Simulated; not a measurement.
System: Bi, space group R-3m, 2 atoms in the cell.

```xyz
2
Lattice="2.2730 1.3123 3.9540 -2.2730 1.3123 3.9540 0.0000 -2.6246 3.9540" Properties=species:S:1:pos:R:3 pbc="T T T"
Bi    0.0000    0.0000    2.7744
Bi    0.0000    0.0000    9.0876
```

Computed with an electronic-structure code: DFT, PBE, all-electron LAPW, scalar-relativistic, no spin polarisation, 11×11×11 k mesh.

What does the calculation give for the electronic structure? The path is Γ–T–H2–H0–L–Γ–S0–S2–F.

A metal: bands cross the Fermi level along this path. The last band that the electron count would fill rises to 0.04 eV above the Fermi level between T and H2, leaving holes there, and the next band dips to 0.22 eV below it at L, holding electrons: an overlap of 0.27 eV, small enough to call it a semimetal. At Γ the nearest levels lie 1.19 eV below and 2.51 eV above the Fermi level. The density of states at the Fermi level isn't well fixed here: it changes fast, and within 0.3 eV it runs from 0.013 to 0.64 per eV and cell.

Spin-orbit coupling is left out, which matters for Bi.

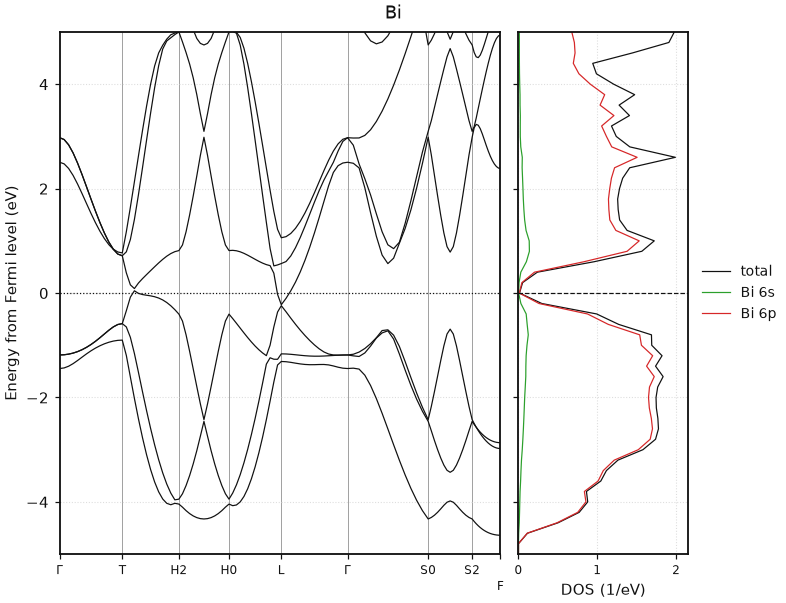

Band structure and density of states. Energies are counted from the Fermi level. The path runs straight from each named point to the next. The partial curves are projected on atomic shells.

Cost: the run behind this (2 atoms in its input) took 91 s (wall time) on one thread of Intel Xeon Platinum 8375C (Ice Lake), with a peak memory of 0.85 GiB. The command was `dft run input.yaml --threads 1 --pin off --max-ram 3072MiB --backend cpu --events-out ev --progress --plain --runs-dir out`. The host was shared, and the program was a development build.
